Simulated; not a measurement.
## KRb2ScF6: an electron-density study

Space group I4/m; not relaxed (largest force 0.4 eV/Å).

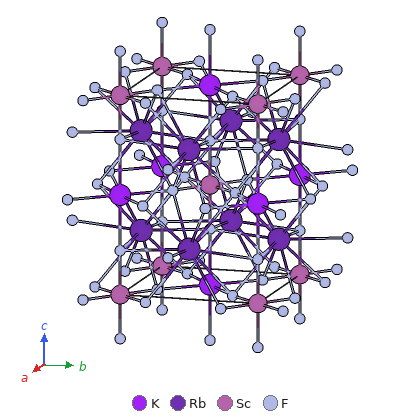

The conventional cell.

```xyz
20
Lattice="6.3660 0.0000 0.0000 0.0000 6.3660 0.0000 0.0000 0.0000 9.0160" Properties=species:S:1:pos:R:3 pbc="T T T"
K     0.0000    0.0000    4.5080
K     3.1830    3.1830    0.0000
Rb    3.1830    0.0000    2.2540
Rb    0.0000    3.1830    6.7620
Rb    0.0000    3.1830    2.2540
Rb    3.1830    0.0000    6.7620
Sc    0.0000    0.0000    0.0000
Sc    3.1830    3.1830    4.5080
F     0.0000    0.0000    1.9925
F     3.1830    3.1830    6.5005
F     0.0000    0.0000    7.0235
F     3.1830    3.1830    2.5155
F     1.2477    1.5469    0.0000
F     4.4307    4.7299    4.5080
F     4.8191    1.2477    0.0000
F     1.6361    4.4307    4.5080
F     1.9353    1.6361    4.5080
F     5.1183    4.8191    0.0000
F     1.5469    5.1183    0.0000
F     4.7299    1.9353    4.5080
```

Theory: DFT PBEsol, scalar-relativistic, plane waves, PAW.

Core electrons are frozen (PAW), so the maps are meaningful between the atoms, not at the nuclei.

## 1. Bonding charge

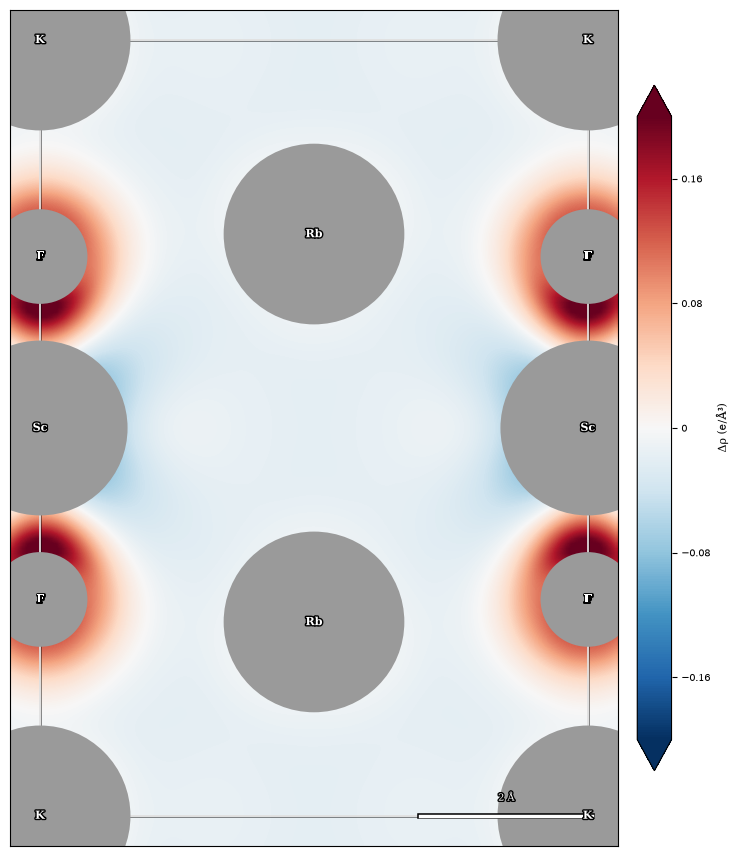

Density of the crystal less the sum of free-atom densities: a map on the (100) plane of the conventional cell, with grey discs over the atomic cores. Cores are masked to 1.0 Å (K), 1.0 Å (Rb), 1.0 Å (Sc) and 0.6 Å (F).

Read the map: where is density gained and where lost?

Answer. F–Sc (1.99 Å): Δρ is +0.07 e/Å³ at the midpoint (inside or at the edge of a masked core, so read it with care). F–K (2.52 Å): Δρ is about zero at the midpoint (close to a masked core, so read it with care). F–Rb (3.05 Å): Δρ is −0.011 e/Å³ at the midpoint, so little or no bond charge builds up halfway (this contact isn't in the plane drawn). Over the whole cell, outside the masked cores, the largest gain, 0.21 e/Å³, lies 0.7 Å from a fluorine nucleus and 1.3 Å from a scandium one, and the largest loss lies at the edge of the masked core of Sc. In all about 0.21 e an atom is rearranged against the free atoms. Bader charges: K +0.87, Rb +0.90, Sc +2.14 and F −0.80 e.

## 2. States by energy

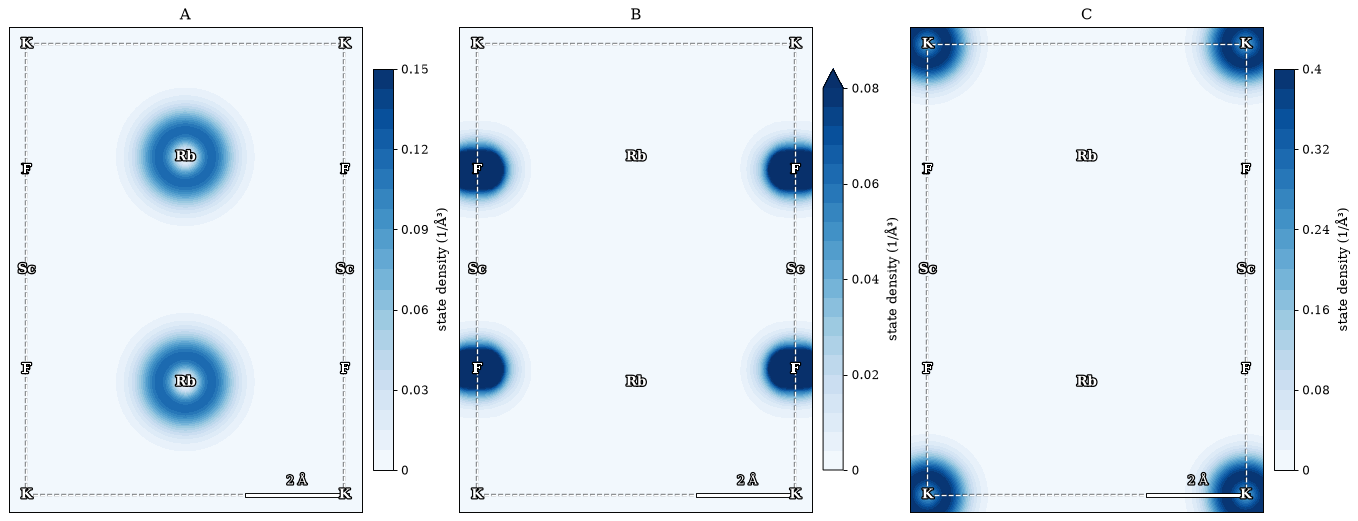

KRb2ScF6: densities of the states in three energy windows, on the (010) plane of the conventional cell.

Match the panels to the energy ranges (zero at the valence-band maximum): −8.76 to −8.67 eV, −7.17 to −6.88 eV and −0.6 to 0.0 eV.

Answer. Panel A: −7.17 to −6.88 eV, a separate group of bands, mainly Rb 4p (over 95 %).
Panel B: −0.6 to 0.0 eV, the top of the valence band, mainly F 2p (over 95 %).
Panel C: −8.76 to −8.67 eV, a separate group of bands, mainly K 3p (over 95 %).
The characters are Löwdin shares on a minimal set of atomic orbitals.

## 3. Taking out a sublattice

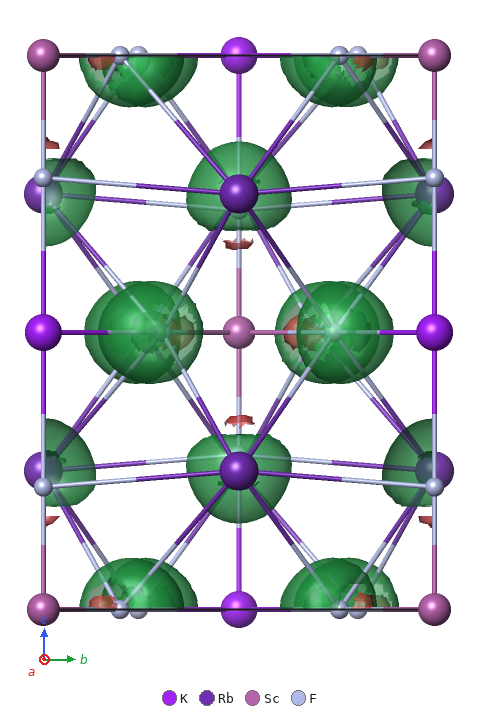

Density of the crystal less the densities of its K sublattice and of the rest (Rb, Sc and F), each computed alone with the atoms in place (the rest with spin, the K sublattice without): green surfaces at +0.015 and red ones at −0.015 e/Å³, in the conventional cell seen along the a axis (the regions close to the nuclei are left out). Cores are masked to 1.0 Å (K), 1.0 Å (Rb), 1.0 Å (Sc) and 0.6 Å (F).

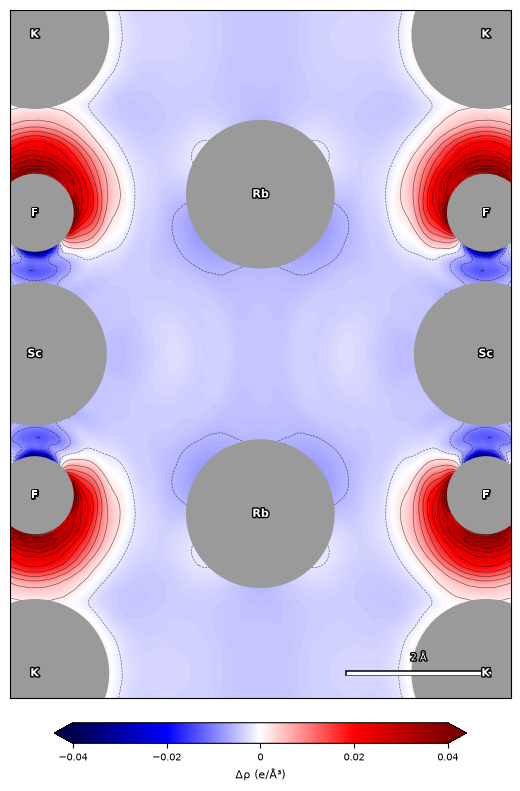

Second picture: a map on the (100) plane of the conventional cell, with grey discs over the atomic cores.

Which way does charge flow, and where does it go?

Answer. Over the whole cell, outside the masked cores, the largest gain lies at the edge of the masked core of F, and the largest loss lies at the edge of the masked core of F.
- About 0.5 e is rearranged for each K atom.
- By Bader's partition K carries +0.87 e, so it gives electrons to the rest.

How much energy binds the K sublattice to the rest, with both frozen?

Answer. E(crystal) − E(K sublattice) − E(rest) is −7.1 eV for each K atom (negative: bound). The references are the frozen sublattices, not the elements, so this isn't a formation energy. A moment in a sublattice run without spin would make it less negative.

## 4. Change of volume

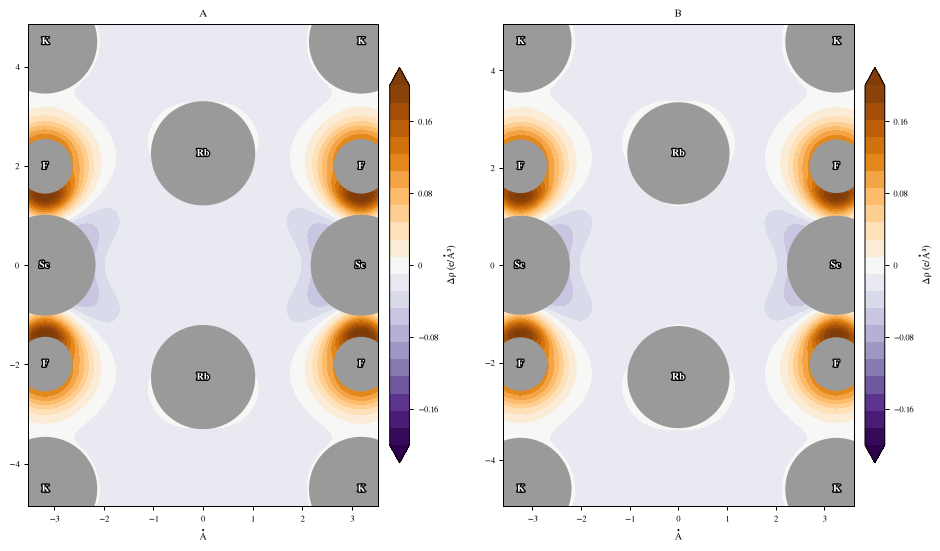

KRb2ScF6: deformation density on the (010) plane of the conventional cell at two volumes, with the same fractional coordinates and one colour scale. Grey discs cover the cores. Panel B has 106 % of the volume of panel A.

How do bonds, bonding charge and pressure respond to this change of volume?

Answer. The pressure is 0.8 GPa in A and −2.0 GPa in B.
- Bader charges in A: K +0.87, Rb +0.90, Sc +2.14 and F −0.80 e; in B: K +0.87, Rb +0.91, Sc +2.15 and F −0.81 e.
- The rearranged charge is 0.21 e an atom in A and 0.22 e in B.

## 5. Moving an atom

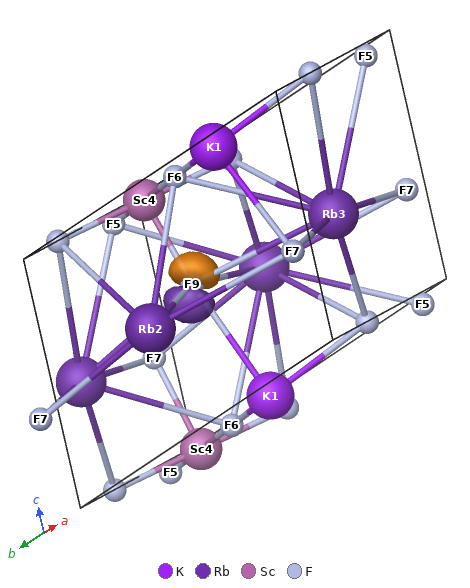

KRb2ScF6: one atom of the 10-atom cell (and its periodic copies) was moved a little. Density after less density before, orange at +1 and purple at −1 e/Å³, seen at an oblique angle; cell a = 6.37 Å, b = 6.37 Å, c = 6.37 Å, α = 120.05°, β = 120.05°, γ = 89.92°. The lobes lie largely inside the PAW sphere, where the density is a smoothed one.

Not relaxed before the move (largest force 0.4 eV/Å).

Which atom moved, and which way?

Answer. F9 moved towards the orange lobe, upwards in the picture. In the run the shift was 0.15 Å along [1 0 1] in the axes of the cell drawn.

What restoring force does the calculation give for this move?

Answer. The force on it changes by 1.46 eV/Å along the move, against it: a stiffness of about 9.7 eV/Å² for this sublattice shift.

## 6. Putting it together

The two pressures give a mean stiffness −ΔP/Δln V of about 48 GPa over this range, with the atoms held at their fractional positions.

Run times: 68 s (base cell), 17 s (state densities), 110 s (the rest), 4.7 s (sublattice K), 67 s (scaled cell) and 100 s (moved atom), on 2 threads of Arm Neoverse N1, on a shared host.
